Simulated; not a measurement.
# V_O in CaZnC₂O₆ by PBEsol and r²SCAN

An O vacancy (V_O) in CaZnC₂O₆ (R3̄), in a supercell of 80 atoms, run with PBEsol and with r²SCAN, both on PBEsol geometries, the first with 2 × 2 × 2 k-points, the second with 1 × 1 × 1 k-points. Chemical potentials are those of the pure elements in each functional. For O this is the O-rich limit, where the defect costs the most; other conditions shift all charge states alike. Each panel has its own valence edge at zero. The table lists the levels that lie inside the gap in both.

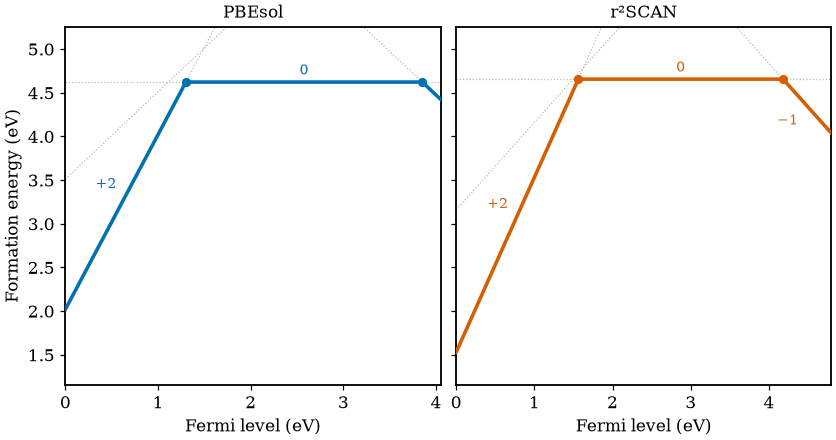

| level above the valence edge (eV) | PBEsol | r²SCAN |
| --- | --- | --- |
| ε(+2/0) | 1.30 | 1.56 |
| ε(0/−1) | 3.85 | 4.18 |
| gap | 4.05 | 4.80 |

The gap opens from 4.05 eV in PBEsol to 4.80 eV in r²SCAN. Through the gap the lowest state goes +2 → 0 → −1 in both. Of the levels inside both gaps, counted from each one's valence edge, ε(0/−1) moves the most, up by 0.33 eV. The k-points differ too, so differences of a tenth of an eV needn't come from the functional. Charge states from +2 to −1 were run. Levels within about 0.2 eV of a band edge can't be told from shallow ones in a cell of 80 atoms. Dotted lines continue the other charge states. The host's structure is taken as given; whether CaZnC₂O₆ has it at room conditions isn't tested.

Values given without a source come from calculations.

Measured cost of this study's runs, whether or not they are used above, all on 4 threads of Intel Xeon Platinum 8259CL at 2.50GHz (Skylake/Cascade Lake), shared host:

| run | level | formula | atoms | charge | k-mesh | cutoff | runs | wall time |
| --- | --- | --- | --- | --- | --- | --- | --- | --- |
| relaxation of atoms | PBEsol, spin-polarised | Ca8Zn8C16O47 | 79 | -1 to +1 | 1×1×1 | 420 eV | 2 | 3.5 to 8.6 min each |
| relaxation of atoms | PBEsol | Ca8Zn8C16O47 | 79 | 0 to +2 | 1×1×1 | 420 eV | 2 | 4.1 to 6.9 min each |
| relaxation of atoms | PBEsol | CaZnC2O6 | 10 in the unit cell | 0 | 1×1×1 | 420 eV | 1 | 20 s |
| SCF and bands | PBEsol | CaZnC2O6 | 10 | 0 | 7×7×7 | 420 eV | 2 | 16 to 18 s each |
| SCF and fields at the nuclei, from a saved state | PBEsol, spin-polarised | Ca8Zn8C16O47 | 79 | -1 to +1 | 2×2×2 | 420 eV | 2 | 2.9 to 3.2 min each |
| SCF, from a saved state | PBEsol | Ca8Zn8C16O47 | 79 | 0 to +2 | 2×2×2 | 420 eV | 5 | 78 s to 2.2 min each |
| SCF | PBEsol | CaZnC2O6 | 80 | 0 | 2×2×2 | 420 eV | 1 | 26 s |
| place-levels (post-processing) | PBEsol | Ca8Zn8C16O47 | 79 | 0 | – | – | 1 | 0.98 s |
| SCF and fields at the nuclei | r2SCAN, spin-polarised | Ca8Zn8C16O47 | 79 | -1 to +1 | 1×1×1 | 500 eV | 2 | 2.6 min each |
| SCF | r2SCAN | Ca8Zn8C16O47 | 79 | 0 to +2 | 1×1×1 | 500 eV | 2 | 56 to 64 s each |
| SCF and bands | r2SCAN | CaZnC2O6 | 10 | 0 | 2×2×2 | 500 eV | 1 | 18 s |
| place-levels (post-processing) | r2SCAN | Ca8Zn8C16O47 | 79 | 0 | – | – | 1 | 0.42 s |

Each time is that of one step. Some steps read the files of earlier runs, which need not all be listed here.
